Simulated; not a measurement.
# CeS (Fm-3m): phonons along a line and the smearing, part 2 of 2

Aim: see how the phonons of CeS (Fm-3m) along the first symmetry line respond to the electronic smearing.

DFT PBEsol, scalar-relativistic, plane waves, PAW, the trivalent lanthanide norm-conserving with 4f in the core.

So far. Step 2 (Relaxation): The largest force is now zero by symmetry and the largest stress component 0.044 GPa, small enough for phonons. Step 4 (Phonons along a line: Fermi–Dirac smearing of 0.25 eV): Against step 3 (now smearing width 0.25 eV), the free energy moves by -37.4 meV an atom. The relaxed cell has a = 5.805 Å (conventional setting).

### 5. Wavevectors along a line: Fermi–Dirac smearing of 0.04 eV (continued)

Each wavevector solved by linear response. Table of frequency by |q| along the line:

```csv
|q| along the line (Å⁻¹),mode 1 = mode 2 (cm⁻¹),mode 3 (cm⁻¹),mode 4 = mode 5 (cm⁻¹),mode 6 (cm⁻¹)
0.000,0,0,265,265
0.135,12.6,43.0,265,268
0.406,39.8,97.0,260,271
0.676,65.0,95.9,256,269
0.947,78.0,86.2,257,261
```

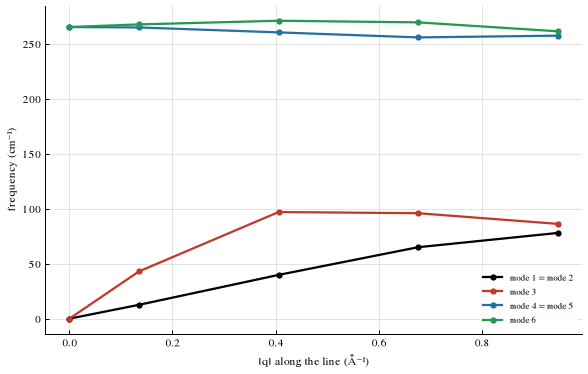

Frequency, plotted against |q| along the line.

Against step 3 (now smearing width 0.04 eV), the free energy moves by +5.9 meV an atom.

### 6. Wavevectors along a line: Methfessel–Paxton smearing of 0.2 eV

The smearing blurs the Fermi surface that screens the phonons; a Methfessel–Paxton width blurs it less than a thermal one.

Input file input.yaml:

```yaml
crystal:
  lattice:
    - [0.0, 2.9026687221, 2.9026687221]
    - [2.9026687221, 0.0, 2.9026687221]
    - [2.9026687221, 2.9026687221, 0.0]
  atoms:
    - { symbol: Ce, position: [0.0, 0.0, 0.0] }
    - { symbol: S, position: [0.5, 0.5, 0.5] }
kpoints:
  mp_grid: { grid: [16, 16, 16] }
hamiltonian:
  xc: pbesol
  pseudopotentials:
    kind: paw
    paw: { Ce: "pseudopotentials/pbe/nc/lanthanide_3plus/Ce.nc.paw" }
scf:
  occupations: { method: methfessel_paxton, width: 0.2 }
output:
  eigenvalues: true
phonons:
  method: dfpt
  qpoints:
    - [0, 0, 0]
    - [0.0625, 0.0, 0.0625]
    - [0.1875, 0.0, 0.1875]
    - [0.3125, 0.0, 0.3125]
    - [0.4375, 0.0, 0.4375]
```

The run is started by

```sh
> dft run input.yaml --threads 4 --pin off --max-ram 8192MiB --backend cpu --events-out ev --progress --plain --runs-dir out
```

Numbers of over 12 decimals in the logs are rounded to 6 here.

Log:

```text
[...]
Crystal: 2 atoms, lattice volume = 48.913 Å³
Basis set: ecut = 653.07327 eV, 1837 PW (Γ), exchange–correlation on 72×72×72 points (8 copies of the dense FFT grid, shifted against one another)
Bands: 13, of which v1, the nominal top of the filled ones, is band 9 counted from 1 (8 counted from 0)
Symmetry: 48 space group operations
k-points: 145 of 4096
[...]
SCF iter   1: F=—  HF=-1859.750052 eV  |F-HF|=—  |Δ(HF+E_count)|=         —  Δρ=2.36e-2  dr2=3.77e-1  ethr=3.10e-3  ⟨swp⟩=5.1  Hψ=23827  notcnv=0
[...]
SCF iter   9: F=-1859.636746 eV  HF=-1859.636746 eV  |F-HF|=0.00e0  |Δ(HF+E_count)|=  2.09e-11  S|Δr|=    0.00e0  Δρ=3.01e-8  dr2=1.99e-13  ethr=1.00e-12  ⟨swp⟩=10.6  Hψ=13130  notcnv=0
SCF 1 converged in 9 iterations: F = -1859.636746 eV  dr2 = 1.99e-13
[...]
SCF converged after 9 iterations
Stability not checked: this state was not tested for a lower state beside it, because cold or Methfessel-Paxton smearing, or corrected tetrahedra, fill the levels in a way that the test cannot read (fill_not_monotonic; see scf.lower_state_search)
Free energy (F): -1859.636746 eV
[...]
Internal energy: -1859.637542 eV  (E = F + TS)
E sigma→0 (E₀):  -1859.636945 eV
Entropy (-TS):   0.000796 eV (0.398 meV/atom)
Fermi energy:    12.005688 eV
[...]
--- Band table (eV; the first three rows and the last of 145) ---
  k-point 0: bands = [... 5 lower, 8.9224, 8.9224, 8.9224, 11.8089, 11.8089, 11.8089, 12.7446, 12.7446, ... 4 higher]
  k-point 1: bands = [... 5 lower, 8.7264, 8.7943, 8.7943, 11.8610, 11.8892, 11.8892, 12.9431, 12.9431, ... 4 higher]
  k-point 2: bands = [... 5 lower, 8.2517, 8.4823, 8.4823, 11.9784, 12.1127, 12.1127, 13.4793, 13.4793, ... 4 higher]
  k-point 144: bands = [... 5 lower, 7.0821, 7.9276, 7.9276, 12.7356, 12.7356, 15.2786, 15.5152, 16.0551, ... 4 higher]
[...]
ASR residual: 2.557e-5 → 0.000e0 eV/Å²; symmetrization residual: 5.024e-7 eV/Å²
  ASR residual per site (eV/Å²): 2.27e-5 2.56e-5
  Γ frequencies (cm⁻¹): 0.00 0.00 0.00 265.30 265.30 265.30
[...]
--- Phonons (arbitrary-q DFPT): 5 explicit q-points ---
[...]
```

Elapsed: 5.3 min, on 4 threads of Arm Neoverse V2, shared host; peak memory 3.2 GiB; 21 min of CPU time.

Each wavevector solved by linear response. Table of frequency by |q| along the line:

```csv
|q| along the line (Å⁻¹),mode 1 = mode 2 (cm⁻¹),mode 3 (cm⁻¹),mode 4 = mode 5 (cm⁻¹),mode 6 (cm⁻¹)
0.000,0,0,265,265
0.135,12.4,42.9,265,268
0.406,40.1,98.0,260,272
0.676,65.1,97.2,256,269
0.947,78.0,86.8,257,261
```

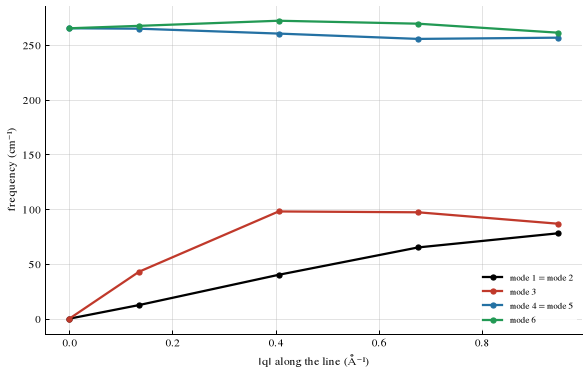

Frequency against |q| along the line.

Against step 3 (now occupations Methfessel-Paxton and smearing width 0.2 eV), the free energy moves by +7.1 meV an atom.

### 7. Smearing and the soft branch

Table of lowest frequency by |q| along the line:

```csv
|q| along the line (Å⁻¹),"fermi dirac 0.1 eV, k 16x16x16 (cm⁻¹)","fermi dirac 0.25 eV, k 16x16x16 (cm⁻¹)","fermi dirac 0.04 eV, k 16x16x16 (cm⁻¹)","methfessel paxton 0.2 eV, k 16x16x16 (cm⁻¹)"
0.000,0,0,0,0
0.135,12.7,13.1,12.6,12.4
0.406,40.2,40.1,39.8,40.1
0.676,64.9,63.4,65.0,65.1
0.947,77.5,74.9,78.0,78.0
```

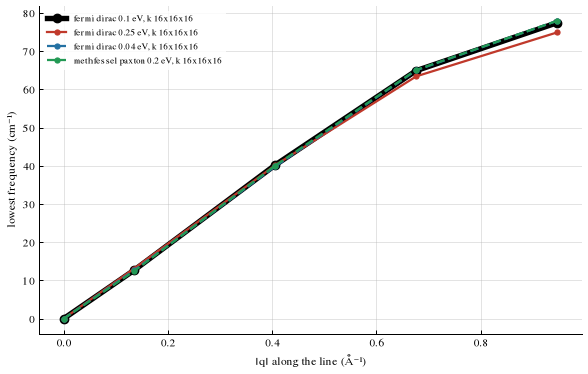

Lowest frequency against |q| along the line.

### 8. Outcome

* phonon run of the rows without a label of their own: PBEsol, k 16×16×16
* lowest branch at the last solved point, Fermi–Dirac 0.1 eV: 77.5 cm⁻¹ at |q| = 0.947 Å⁻¹
* lowest branch at the last solved point, Fermi–Dirac 0.25 eV: 74.9 cm⁻¹ at |q| = 0.947 Å⁻¹
* lowest branch at the last solved point, Fermi–Dirac 0.04 eV: 78.0 cm⁻¹ at |q| = 0.947 Å⁻¹
* lowest branch at the last solved point, Methfessel–Paxton 0.2 eV: 78.0 cm⁻¹ at |q| = 0.947 Å⁻¹

In words: No branch softens by more than 4 % of the top frequency as the smearing narrows, so no anomaly that hangs on the smearing shows at these points. The line holds 5 wavevectors, so a narrow dip between them would be missed. Between Fermi–Dirac 0.25 eV and Fermi–Dirac 0.04 eV the largest change, with modes counted by rank of frequency, is in mode 4 at |q| = 0.135 Å⁻¹, from 259 to 265 cm⁻¹. Where branches cross, a count by rank can hide a softening. At the narrowest width the k mesh may not resolve the Fermi surface, so part of the change can be mesh noise. The 4f shell is frozen in the core as a trivalent ion, so 4f moments, their disorder scattering and any valence change are absent. In some cerium compounds the valence is mixed, which this core cannot show.

[Logs are printed without paths, hosts, clocks, repeated set-up lines and the standing remarks that a program may print on its own settings, such as how far it seeks lower states.]

[Hosts, paths, dates, database ids (printed as entryN), source tags and the programs' standing remarks are cut or masked in the printed files.]
